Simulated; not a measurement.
# NbWCN: one candidate of a structure search, part 2 of 2

Where does this trial cell of NbWCN go when cell and atoms are let free?

DFT PBE, scalar-relativistic, plane waves, PAW.

### Step 4. Relaxation on the finer mesh

The end of the coarse run is made exact in the group found at a tolerance of 0.06 Å and reduced to its primitive cell.

File input.yaml:

```yaml
crystal:
  lattice:
    - [3.1552196103, 0.0, 0.0]
    - [-1.5776098052, 2.7325003371, 0.0]
    - [0.0, 0.0, 6.0211866546]
  atoms:
    - { symbol: Nb, position: [0.6666666667, 0.3333333333, 0.9803714] }
    - { symbol: W, position: [0.3333333333, 0.6666666667, 0.4735633084] }
    - { symbol: C, position: [0.3333333333, 0.6666666667, 0.1492375074] }
    - { symbol: "N", position: [0.6666666667, 0.3333333333, 0.6468278142] }
basis:
  ecutwfc: 420
kpoints:
  mp_grid: { grid: [18, 18, 8] }
hamiltonian:
  xc: pbe
scf:
  occupations: { method: gaussian, width: 0.1 }
output:
  forces: true
  stress: true
  eigenvalues: true
  write_density: true
  write_potential: true
  elf: true
  volumetric_format: npy
relax:
  adjacent_minimum: "off"
  f_tol: 0.01
  max_steps: 80
  cell: { stress_tol: 0.05 }
```

On the command line:

```sh
$ dft run input.yaml --threads 1 --pin off --max-ram 2560MiB --backend cpu --events-out ev --progress --plain --runs-dir out
```

What it wrote, shortened:

```text
Warning: RAYON_NUM_THREADS=1 ignored (pool sized by the plan → 1); use --threads N
[...]
Pseudopotentials: kind: paw
Pseudopotential: Nb, paw, valence charge 13, recommended cutoff 420 eV (normal), Nb.paw
Pseudopotential: W, paw, valence charge 14, recommended cutoff 420 eV (normal), W.paw
Pseudopotential: C, paw, valence charge 4, recommended cutoff 420 eV (normal), C.paw
Pseudopotential: N, paw, valence charge 5, recommended cutoff 420 eV (normal), N.paw
Functional definition: PBE
[...]
Crystal: 4 atoms, lattice volume = 51.912 Å³
Basis set: ecut = 420 eV, 1005 PW (Γ), exchange–correlation on 48×48×90 points (8 copies of the dense FFT grid, shifted against one another)
Bands: 22, of which v1, the nominal top of the filled ones, is band 18 counted from 1 (17 counted from 0)
Symmetry: 6 space group operations
Space group: P3m1 (ITA 156), of the structure as read, at distance tolerance 3.7e-5 Å
[...]
        0.000000      -0.011957       0.000000
        0.000000      -0.000000       0.010185
  P = ⅓ Tr σ = -0.0046 GPa (-0.046 kbar)
--- Band table (eV; the first three rows and the last of 266) ---
[... band rows left out ...]
[...]
--- Relaxed structure (4 steps of the walk, 4 accepted, 1 SCFs on fresh bases) ---
  F+E_penalty+E_count = -15572.11338961 eV   max|allowed force component| = 8.965e-3 eV/Å   (the final SCF, on the basis selected at the relaxed cell)
  cell:  # Å, volume = 51.8288 Å³
    - [3.146852719626314, 2.8790951908243574e-11, 1.0632960118506873e-19]
    - [-1.5734263598380906, 2.725254397150142, -1.0632960118394838e-19]
    - [2.0291151004218017e-19, -1.1715101493958368e-19, 6.043484622331289]
  atoms:
    - { symbol: Nb, position: [0.6666666666666666, 0.33333333333333326, 0.9798575847546772] }
    - { symbol: W, position: [0.33333333333333326, 0.6666666666666666, 0.47338631383156093] }
    - { symbol: C, position: [0.33333333333333326, 0.6666666666666666, 0.14950538848450828] }
    - { symbol: N, position: [0.6666666666666666, 0.33333333333333326, 0.6472507429292539] }
```

Wall time 2.4 min (1 thread of AMD EPYC 7R43 (Zen 3), shared host); peak memory 0.67 GiB.

Step by step:

| step | E - E(step 1) (eV/cell) | largest force component (eV/Å) | pressure (GPa) | volume (Å³) |
| --- | --- | --- | --- | --- |
| 1 | 0.0000 | 0.0809 | -0.03 | 51.91 |
| 2 | -0.0012 | 0.0194 | 0.31 | 51.76 |
| 3 | -0.0011 | 0.0124 | 0.01 | 51.83 |
| 4 | -0.0011 | 0.0089 | 0.00 | 51.83 |
| 5 | -0.0010 | 0.0090 | 0.00 | 51.83 |

Step 1 is the start. Step 5 repeats the geometry before it on a plane-wave basis chosen anew for that cell, so its energy need not be comparable with the rows above.

|  | before | after | change |
| --- | --- | --- | --- |
| a (Å) | 3.155 | 3.147 | -0.3 % |
| b (Å) | 3.155 | 3.147 | -0.3 % |
| c (Å) | 6.021 | 6.043 | +0.4 % |
| volume (Å³/atom) | 12.98 | 12.96 | -0.2 % |
| shortest distance (Å) | 1.953 | 1.957 | +0.2 % |
| space group (0.01 Å) | P3m1 | P3m1 | same |

The run keeps the 6 symmetry operations of the start, so it could not have lowered the symmetry.

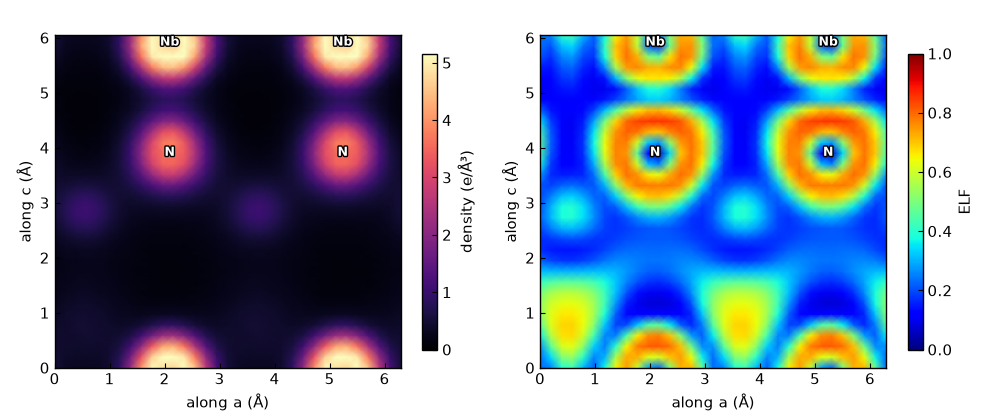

Density (left) and ELF (right) in a lattice plane of the grid's cell (edges 3.15 and 6.04 Å, at 0.333 of the third edge), which holds Nb and N. Only atoms in the plane are labelled. Both are smooth fields of the valence electrons: close to the nuclei they are not physical.

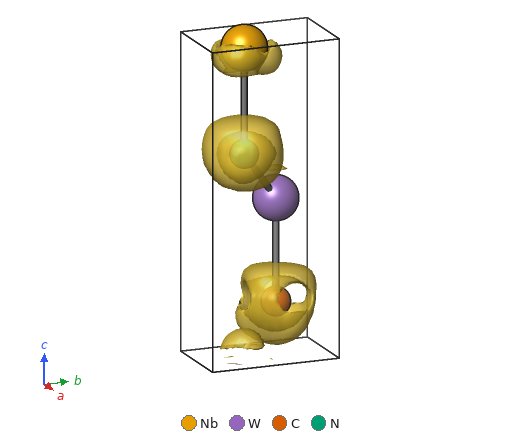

Surface of ELF = 0.76, drawn in one cell.

The highest ELF values outside the cores: 0.86 in the shell around N, 0.6 Å from N; 0.82 on the C–W line, 0.7 Å from C; 0.80 in the shell around C, 0.7 Å from C.

### Step 5. Summary of results

What follows sums up all 2 parts. Changes of volume or cell count from the first structure of part 1.

| quantity | value |
| --- | --- |
| symmetry at the end (tolerance 0.05 Å) | space group P3m1 (No. 156) |
| conventional cell | a = 3.147 Å, b = 3.147 Å, c = 6.043 Å, α = 90.00°, β = 90.00°, γ = 120.00° |
| volume | 12.96 Å³/atom |
| energy over the elements (uncorrected; H, N, O, F and Cl as molecules) | -0.01 eV/atom |
| gap on the mesh | none (metal) |

The space group P3m1 (No. 156) is kept, and the volume per atom grows by 13.1 % from the first guess. The formation energy of this structure is too near zero to say whether it is bound against the elements. No finished test with a distortion of lower symmetry is shown, so the end may be a saddle point. The runs treat W without spin-orbit coupling. Other magnetic orders were not searched.
